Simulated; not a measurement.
# The band structure of SrSi₂ with S on a Si site

SrSi₂ (space group I4₁/amd) with one Si atom replaced by S in a supercell of 24 atoms. The shading is the changed cell's spectral weight at each wave vector k of the small cell; thin lines are the bands of the unchanged one, joined by number, so that crossings can look like narrow gaps. For this picture levels are drawn 200 meV wide (full width at half height); dark means much weight. Taken from an LDA calculation by the program (a plane-wave cutoff of 420 eV and 6 × 6 × 6 k-points). Zero is the Fermi level.

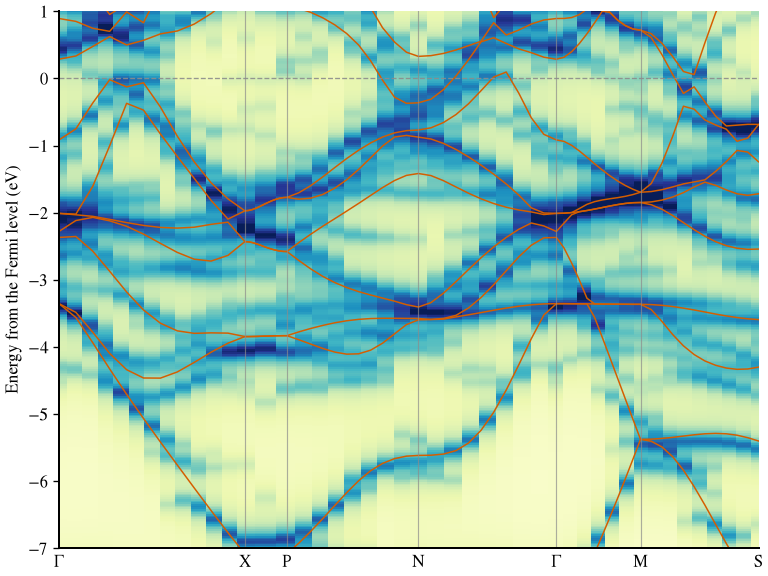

The thin lines are moved down by 0.25 eV to bring them onto the weight. Below the Fermi level, down to −5.0 eV, 6 % of the weight still sits in levels that hold at least 0.8 of a state (levels at one energy counted together); 56 % is spread over levels that hold less than half. So the S atom mixes the small cell's wave vectors strongly. The supercell holds 24 atoms, so neighbouring copies of the change are close and the picture is that of a high concentration. Spin–orbit coupling is left out.

Wall times of the underlying runs (LDA, cutoff 420 eV), all on 4 threads of Arm Neoverse V2, shared host:

| run | formula | atoms | k-mesh | dense mesh | wall time |
| --- | --- | --- | --- | --- | --- |
| SCF, bands and DOS | SrSi2 | 6 | 12×12×12 | 18×18×18 | 26 s |
| SCF, states at listed k-points and DOS | Sr8Si15S | 24 | 6×6×6 | – | 4.3 min |
